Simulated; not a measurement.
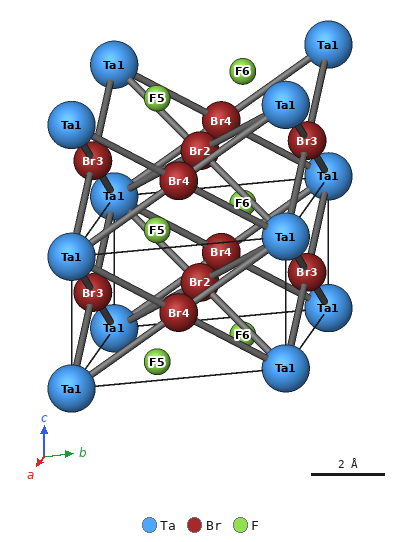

The input geometry (ball-and-stick view of the cell of the calculation, repeated 1 × 1 × 2, seen slightly off an axis; atoms are numbered from 1 in the order of the input). An atom can appear more than once, as a periodic image.

**Run report: TaBr₃F₂, single-point calculation**

- system: TaBr₃F₂ (P6/mmm, 6 atoms in the cell)
- method: DFT PBE, scalar-relativistic, plane waves, PAW, no spin polarisation

The structure was made by a generator, so it may or may not be a known phase. Figures and captions count atoms from 1; the log counts them from 0 in places.

**The program's output**
```
Engine: dft, x86_64-unknown-linux-gnu
Pseudopotentials: kind: paw
Pseudopotential: Ta, paw, valence charge 13, recommended cutoff 420 eV (normal), Ta.paw
Pseudopotential: Br, paw, valence charge 7, recommended cutoff 420 eV (normal), Br.paw
Pseudopotential: F, paw, valence charge 7, recommended cutoff 420 eV (normal), F.paw
Functional definition: PBE
  parameter kappa = 0.804
  parameter beta = 0.06672455060314922
  exchange = pbe_x(kappa = kappa, mu = beta*pi^2/3)
  correlation = pbe_c(beta = beta)
Crystal: 6 atoms, lattice volume = 126.179 Å³
Basis set: ecut = 420 eV, 2461 PW (Γ), exchange–correlation on 90×90×54 points (8 copies of the dense FFT grid, shifted against one another)
Bands: 30, of which v1, the nominal top of the filled ones, is band 24 counted from 1 (23 counted from 0)
Symmetry: 24 space group operations
Space group: P6/mmm (ITA 191), of the structure as read, at distance tolerance 5.0e-5 Å
k-points: 9 of 36
Non-local potential: Ta, projectors of the file, l = 0: 3, l = 1: 2, l = 2: 2, l = 3: 1
Non-local potential: Br, projectors of the file, l = 0: 2, l = 1: 2, l = 2: 2
Non-local potential: F, projectors of the file, l = 0: 2, l = 1: 2, l = 2: 1
PAW form: soft (Blöchl's): semilocal exchange-correlation on the pseudo side does not see the compensation charge
PAW one-centre angular grid: Ta, 590 points (default); XC on 64 Gauss nodes
PAW one-centre angular grid: Br, 110 points (default); XC on 64 Gauss nodes
PAW one-centre angular grid: F, 110 points (default); XC on 64 Gauss nodes
Initial density: superposition of atomic densities (neutral atoms: chi_scale 0, normalization atom), corrected by the library's trained network
Initial wavefunctions: pseudopotential atomic-orbital guess
Functional: x = pbe(κ = 0.804, μ = 0.2195149727645171), c = pbe(β = 0.06672455060314922)
SCF iter   1: F=—  HF=-19886.864931 eV  |F-HF|=—  |Δ(HF+E_count)|=         —  Δρ=2.64e-2  dr2=3.17e0  ethr=1.77e-3  ⟨swp⟩=7.4  Hψ=1243  notcnv=0
preconditioner: auto → Kerker (q_TF=auto, 2.322 Å⁻¹)  [metal: Δε(μ)=0.025 eV  Ē_g=4.994 eV  σ=0.100 eV  W_gap=0.14  n_scr=26 (ndim 8)  ℏωp=19.8 eV  f_vac=0.000  D(μ)=17.67/eV (n_scr^D=258)]
SCF iter   2: F=—  HF=-19886.795318 eV  |F-HF|=—  |Δ(HF+E_count)|=   6.96e-2  Δρ=1.16e-2  dr2=5.99e-1  ethr=1.77e-3  ⟨swp⟩=1.0  Hψ=342  notcnv=0
SCF iter   3: F=—  HF=-19886.776432 eV  |F-HF|=—  |Δ(HF+E_count)|=   1.89e-2  Δρ=4.21e-3  dr2=3.52e-2  ethr=1.25e-3  ⟨swp⟩=1.0  Hψ=269  notcnv=0
SCF iter   4: F=—  HF=-19886.776641 eV  |F-HF|=—  |Δ(HF+E_count)|=   2.09e-4  Δρ=1.28e-3  dr2=2.37e-3  ethr=7.33e-5  ⟨swp⟩=1.0  Hψ=269  notcnv=0  defer=1
SCF iter   5: F=—  HF=-19886.777396 eV  |F-HF|=—  |Δ(HF+E_count)|=   7.55e-4  Δρ=3.52e-4  dr2=2.10e-4  ethr=4.94e-6  ⟨swp⟩=2.8  Hψ=462  notcnv=0  defer=1
SCF iter   6: F=—  HF=-19886.777485 eV  |F-HF|=—  |Δ(HF+E_count)|=   8.89e-5  Δρ=1.09e-4  dr2=1.29e-5  ethr=4.38e-7  ⟨swp⟩=2.6  Hψ=460  notcnv=0  defer=1
SCF iter   7: F=—  HF=-19886.777492 eV  |F-HF|=—  |Δ(HF+E_count)|=   6.52e-6  Δρ=2.98e-5  dr2=1.09e-6  ethr=2.69e-8  ⟨swp⟩=2.1  Hψ=420  notcnv=0  defer=1
SCF iter   8: F=-19886.777492 eV  HF=-19886.777492 eV  |F-HF|=2.27e-8  |Δ(HF+E_count)|=   6.97e-7  Δρ=8.66e-6  dr2=7.95e-8  ethr=2.08e-10  ⟨swp⟩=6.7  Hψ=1293  notcnv=0
SCF 1 converged in 8 iterations: F = -19886.777492 eV  dr2 = 7.95e-8
  greatest PAW one-centre occupation: 0.999 electrons in one spin orbital (limit 2), on the Ta atom at site 0 (counted from 0), in its partial waves of l = 0
```

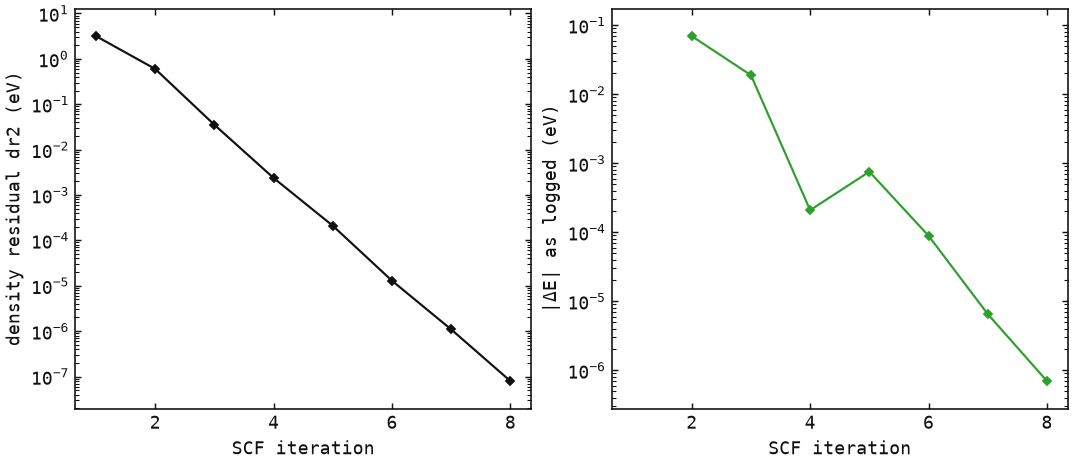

Convergence of the self-consistent field: density residual dr2 and size of the energy change against the SCF iteration. The residual falls at every step.

```
SCF converged after 8 iterations
Free energy (F): -19886.777492 eV
Harris-Foulkes:  -19886.777492 eV  (|F-HF|=2.27e-8)
Internal energy: -19886.701991 eV  (E = F + TS)
E sigma→0 (E₀):  -19886.739742 eV
Entropy (-TS):   -0.075501 eV (-12.584 meV/atom)
Fermi energy:    6.144092 eV
--- Per-component energies (eV) ---
  E_band       = -312.039175
  E_kinetic    = 1160.445504
  E_local      = -2639.228214  (includes V_loc(G=0)·N_el)
  E_nonlocal   = 370.268008
  E_hartree    = 887.086817
  E_xc         = -1157.087779
  E_vxc        = -700.904096  (∫ρ·V_xc dr)
  E_paw        = -15535.766288  (= ΣΔE_a)
  E_vpaw       = -276.796211  (= ΣTr[D̂ρ^β])
  E_aug_tail   = 0.004177  (compensation charges beyond the density's cutoff)
  E_ewald      = -2972.424217
  E_smearing   = -0.075501  (= −TS)
  E_closure    = -0.000000  (closes the sum)
  Σ components = -19886.777492   (vs F -19886.777492, Δ=0.00e0)
--- Forces (eV/Å), atoms counted from 1 ---
  atom   1  Ta     0.00000000     0.00000000     0.00000000
  atom   2  Br     0.00000000    -0.00000000     0.00000000
  atom   3  Br     0.00000000     0.00000000     0.00000000
  atom   4  Br    -0.00000000     0.00000000     0.00000000
  atom   5  F     -0.00000000     0.00000000     0.00000000
  atom   6  F      0.00000000    -0.00000000    -0.00000000
  max |Σ_I F_I| component: 2.31e-18 eV/Å
--- Stress (GPa, compression-positive) ---
       -3.656961       0.000000       0.000000
        0.000000      -3.656961       0.000000
        0.000000       0.000000       0.954862
  P = ⅓ Tr σ = -2.1197 GPa (-21.197 kbar)
--- Band table (eV; the first three rows and the last of 9) ---
  k-point 0: bands = ["-63.8541", "-30.2968", "-30.2968", "-29.9515", "-15.2733", "-15.1009", "-9.0530", "-8.2799", "-8.2799", "1.2167", "1.2167", "1.5358", "1.6822", "3.1780", "3.4376", "3.4376", "3.8006", "3.8458", "3.8458", "4.9807", "4.9807", "5.2930", "5.9547", "6.2058", "6.2058", "6.4417", "6.6704", "6.6704", "6.8170", "6.8170"]
  k-point 1: bands = ["-63.8537", "-30.2954", "-30.2954", "-29.9700", "-15.2016", "-15.0750", "-9.2029", "-8.1643", "-8.1643", "0.3888", "1.4951", "1.4951", "1.8954", "2.1787", "2.1787", "3.6230", "3.6230", "4.6341", "4.7366", "5.2503", "5.3911", "5.7286", "5.7286", "6.4239", "6.4239", "6.4657", "6.4657", "6.8117", "6.8259", "6.8259"]
  k-point 2: bands = ["-63.8533", "-30.2939", "-30.2939", "-29.9884", "-15.1267", "-15.0488", "-9.3560", "-8.0413", "-8.0413", "-0.2451", "1.3720", "1.3720", "1.8760", "1.8760", "2.4312", "3.3022", "3.3022", "3.6624", "5.4937", "5.8628", "5.9548", "5.9548", "6.0306", "6.0306", "6.8045", "6.8045", "7.0753", "7.0753", "7.1025", "7.9454"]
  k-point 8: bands = ["-63.8533", "-30.2939", "-30.2939", "-29.9884", "-15.0877", "-15.0877", "-8.7813", "-8.7813", "-8.0644", "1.2323", "1.4609", "1.4609", "1.8327", "1.8327", "2.4179", "3.4426", "3.6712", "3.6712", "4.8017", "4.8017", "5.3961", "5.6805", "5.6805", "6.0366", "6.2498", "6.4353", "6.4353", "6.4375", "6.4375", "8.1890"]
```

The run was set up as follows.

**The input**
```yaml
crystal:
  lattice:
    - [6.22677376, 0.0, 0.0]
    - [-3.11338688, 5.39254426, 0.0]
    - [0.0, 0.0, 3.75778257]
  atoms:
    - { symbol: Ta, position: [0.0, 0.0, 0.0] }
    - { symbol: Br, position: [0.5, 0.5, 0.5] }
    - { symbol: Br, position: [0.5, 0.0, 0.5] }
    - { symbol: Br, position: [0.0, 0.5, 0.5] }
    - { symbol: F, position: [0.66666667, 0.33333333, 0.0] }
    - { symbol: F, position: [0.33333333, 0.66666667, 0.0] }
basis:
  ecutwfc: 420
kpoints:
  mp_grid: { grid: [3, 3, 4] }
hamiltonian:
  xc: pbe
scf:
  occupations: { method: gaussian, width: 0.1 }
  lower_state_search: "off"
output:
  forces: true
  stress: true
  eigenvalues: true
```

Run as:
```bash
dft run input.yaml --threads 1 --pin off --max-ram 2560MiB --backend cpu --events-out ev --progress --plain --runs-dir out
```

**Key numbers**

- outcome: converged
- space group (tolerance 0.01 Å): P6/mmm (191)
- electrons treated: 48
- free energy: −19886.7775 eV
- Fermi energy: 6.144 eV
- gap on the k-point mesh: none (metallic)
- pressure: −2.12 GPa
- largest force (length of the vector): under 0.001 eV/Å
- hardware: 1 thread of Intel Xeon @ 2.50GHz (Skylake/Cascade Lake), 189 GiB of memory available, shared host
- wall time: 4.6 s
- peak memory: 0.39 GiB

**Remarks**

Spin–orbit coupling is left out, which matters for Ta.
